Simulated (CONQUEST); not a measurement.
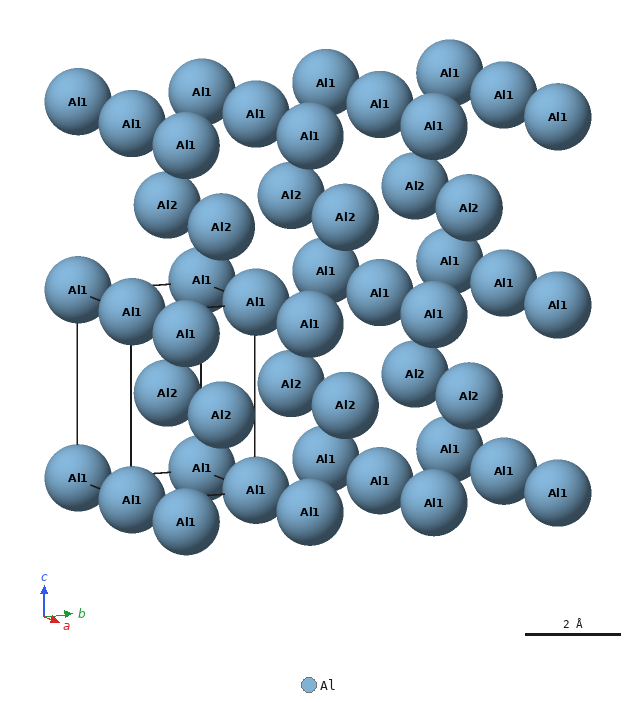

*The structure as given in the input (spheres-only view of the cell of the calculation, repeated 2 × 3 × 2, seen slightly off an axis; atoms are numbered from 1 in the order of the input).*

## Converge calculation of Al

Al (P-1, 2 atoms in the cell), computed with Kohn-Sham DFT of a periodic cell, LDA, PseudoDojo NC LDA, no spin polarisation (CONQUEST 1.3).

The structure derives from an entry of the Crystallography Open Database. It belongs to a series of runs on one base structure; here: multisite_range = 14.

## Input
```
IO.Title Al
IO.Coordinates coords.dat
IO.FractionalAtomicCoords T
IO.Iprint 2
IO.Iprint_init 1
General.NumberOfSpecies 1
General.PseudopotentialType hamann
AtomMove.TypeOfRun static
AtomMove.FullStress T
Grid.GridCutoff 120
DM.SolutionMethod diagon
Diag.MPMesh T
Diag.GammaCentred T
Diag.MPMeshX 7
Diag.MPMeshY 7
Diag.MPMeshZ 5
Diag.kT 0.00183747
minE.SCTolerance 1e-6
Basis.MultisiteSF T
Multisite.LFD T
Multisite.Smear T
SC.MaxIters 100
IO.AtomChargeOutput T
%block ChemicalSpeciesLabel
1 26.980 Al
%endblock
%block Al
Atom.NumberOfSupports 4
Atom.MultisiteRange 14
Atom.LFDRange 14
%endblock
```

Machine: 1 thread of AMD EPYC (Zen 3), 16 GiB of memory available, shared host.

Launch command:
```bash
OMP_NUM_THREADS=1 Conquest
```

## The program's output
```
Simulation cell dimensions:     5.4112 a0 x     5.4112 a0 x     7.6527 a0

      Atomic coordinates (a0)
         Atom         X         Y         Z  Species
            1    0.0430    0.0300    0.0703        1
            2    2.6956    2.7704    3.7610        1

         Monkhorst-Pack mesh:   7 x   7 x   5 gamma-centred
        This calculation includes non-local pseudopotentials,
         with a maximum core radius of      8.23709393

    Job title: Al
    Job to be run: static calculation

    Ground state search:
      Support functions represented with PAO basis
      Multi-site SFs used with local filter diagonalisation
      Non-spin-polarised electrons
      Solving for the K matrix using diagonalisation
      Using Fermi-Dirac smearing

    Integration grid size:     32 x   32 x   40

    Integration grid spacing:  0.169 a0 x 0.169 a0 x 0.191 a0

    Number of species:  1
    --------------------------------------------------------
    |   #  mass (au)  Charge (e)  SF Rad (a0)  NSF  Label  |
    --------------------------------------------------------
    |   1     26.980       3.000       22.237    4  Al     |
    --------------------------------------------------------

          PAOs are contracted to multi-site support functions
          SCF tolerance:                 0.00000100
          SCF iterations:               100

    LibXC version:  6. 2. 2
    Using the LDA functional Slater exchange
    Using the LDA functional Perdew & Wang

           radial cut-off to be used is taken to be max PAO cut-off radius for this species:    8.237094

           greatest ang. mom. for making density from PAOs:  2
    Minimum blocs/proc is      640. Maximum blocs/proc is      640
    set_atom_dens: In set_atomic_density, electrons :       6.000000000000
 matrix_size & matrix_size_padH =            8           8
    Init_SFcoeff: Time for making initial multi-site SF coeffficients:        1682.45910900 ms

    Screened ion int: energy:      -2.391230772967 Ha

    new_SC_potl: Starting.  Tolerance:  0.10000E-05

    PulayMixSC: Starting Pulay mixing, A_up =  0.500 A_dn =  0.500
    PulayMixSC: Spin non-polarised calculation.
    Init_SFcoeff: Time for making initial multi-site SF coeffficients:        1652.54096300 ms
          Harris-Foulkes Energy            :        -4.716149020866521 Ha
          GroundState Energy (E-(1/2)TS)   :        -4.716250174188976 Ha
          Free Energy (E-TS)               :        -4.716351327511431 Ha
          DFT Total Energy                 :        -4.714638468961577 Ha
          Total number of electrons        :         5.999999999999996
    PulayMixSC: Pulay iteration     1 residual:              0.44726E-02
    Init_SFcoeff: Time for making initial multi-site SF coeffficients:        1664.12902800 ms
          Harris-Foulkes Energy            :        -4.715293498306739 Ha
          GroundState Energy (E-(1/2)TS)   :        -4.715405586459404 Ha
          Free Energy (E-TS)               :        -4.715517674612069 Ha
          DFT Total Energy                 :        -4.715033193160131 Ha
          Total number of electrons        :         6.000023812027989
    PulayMixSC: Pulay iteration     2 residual:              0.21290E-02
    Init_SFcoeff: Time for making initial multi-site SF coeffficients:        1660.66545700 ms
          Harris-Foulkes Energy            :        -4.715150589000256 Ha
          GroundState Energy (E-(1/2)TS)   :        -4.715258099626181 Ha
          Free Energy (E-TS)               :        -4.715365610252105 Ha
          DFT Total Energy                 :        -4.715119096833392 Ha
          Total number of electrons        :         6.000043508025456
    PulayMixSC: Pulay iteration     3 residual:              0.36329E-03
    Init_SFcoeff: Time for making initial multi-site SF coeffficients:        1637.41808700 ms
          Harris-Foulkes Energy            :        -4.715144319418615 Ha
          GroundState Energy (E-(1/2)TS)   :        -4.715253910934963 Ha
          Free Energy (E-TS)               :        -4.715363502451311 Ha
          DFT Total Energy                 :        -4.715144285321583 Ha
          Total number of electrons        :         6.000046848744712
    PulayMixSC: Pulay iteration     4 residual:              0.32045E-04
    Init_SFcoeff: Time for making initial multi-site SF coeffficients:        1640.01366300 ms
          Harris-Foulkes Energy            :        -4.715144536667707 Ha
          GroundState Energy (E-(1/2)TS)   :        -4.715254085738402 Ha
          Free Energy (E-TS)               :        -4.715363634809097 Ha
          DFT Total Energy                 :        -4.715144534888130 Ha
          Total number of electrons        :         6.000044990070223
    PulayMixSC: Pulay iteration     5 residual:              0.48135E-05
    Init_SFcoeff: Time for making initial multi-site SF coeffficients:        1642.33299500 ms
          Harris-Foulkes Energy            :        -4.715144502546355 Ha
          GroundState Energy (E-(1/2)TS)   :        -4.715254059136971 Ha
          Free Energy (E-TS)               :        -4.715363615727587 Ha
          DFT Total Energy                 :        -4.715144502460872 Ha
          Total number of electrons        :         6.000046436908209
    PulayMixSC: Pulay iteration     6 residual:              0.47242E-06
    PulayMixSC: Reached SCF tolerance of  0.47242E-06 after      6 iterations
      | Number of electrons      =         6.000046
      |* band energy as 2Tr[K.H] =        -2.277983928860599 Ha
      |  screened ion-ion energy =        -2.391230772966991 Ha
      |  Ha correction           =         0.000500260176974 Ha
      |  XC correction           =        -0.046429600859262 Ha
      | GS Energy as E-(1/2)TS   =        -4.715254059136971 Ha
      | Free Energy as E-TS      =        -4.715363615727587 Ha
      |* Harris-Foulkes energy   =        -4.715144502546355 Ha
      |* DFT total energy        =        -4.715144502460872 Ha
      |  estimated accuracy      =        -0.000000000085484 Ha

    force: Forces on atoms (Ha/a0)
    force:  Atom   X              Y              Z
    force:     1  -0.0006890850   0.0005282502  -0.0040447608
    force:     2   0.0007281534  -0.0004681496   0.0040272835

    force: Maximum force :        0.00404476(Ha/a0) on atom         1 in z direction
    force: Force Residual:        0.00412810 Ha/a0
    force: Total stress:          2.86488542     0.05538473    -0.04682275 GPa
                             0.05536347     2.84901553     0.05477174
                            -0.04732214     0.05508571     5.15530812
    force: Average pressure:     -3.62306969 GPa

    force: Finished force
    get_E_and_F: Change in energy during last step of electronic optimisation:  0.34121E-07

    BIBLIOGRAPHY: Please consider citing the following references in the conquest.bib file

    CONQUEST:         Bowler2002pt, Miyazaki2004, Nakata2020
    Basis:            Bowler2019, Nakata2014, Nakata2015
    DM:               Bowler:2006xr
    Pseudopotentials: Hamann2013, Bowler2019
    XC references from LibXC:
      P. A. M. Dirac.,  Math. Proc. Cambridge Philos. Soc. 26, 376 (1930)
```

## File coords.dat
```
    5.4112434039     0.0000000000     0.0000000000
    0.0000000000     5.4112434039     0.0000000000
    0.0000000000     0.0000000000     7.6526538115
2
  0.0079520000   0.0055380000   0.0091910000 1 T T T
  0.4981490000   0.5119750000   0.4914680000 1 T T T
```

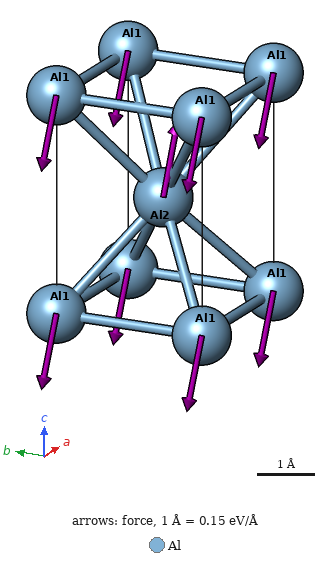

*Forces on the atoms as pink arrows (ball-and-stick view of the cell of the calculation, seen at an oblique angle; atoms are numbered from 1 in the order of the input).*

The largest act on Al1, Al2 (0.21 eV/Å). The geometry is not a stationary point of this energy.

## Summary

| quantity | value |
| --- | --- |
| outcome | converged |
| space group (tolerance 0.01 Å) | P-1 (2) |
| electrons treated | 6 |
| free energy | −128.3116 eV |
| Fermi energy of the self-consistent step | −5.863 eV |
| gap on the k-point mesh | none (metallic) |
| pressure | −3.62 GPa |
| largest force (length of the vector) | 0.213 eV/Å |
| wall time | 64 s |
| peak memory | 0.61 GiB |
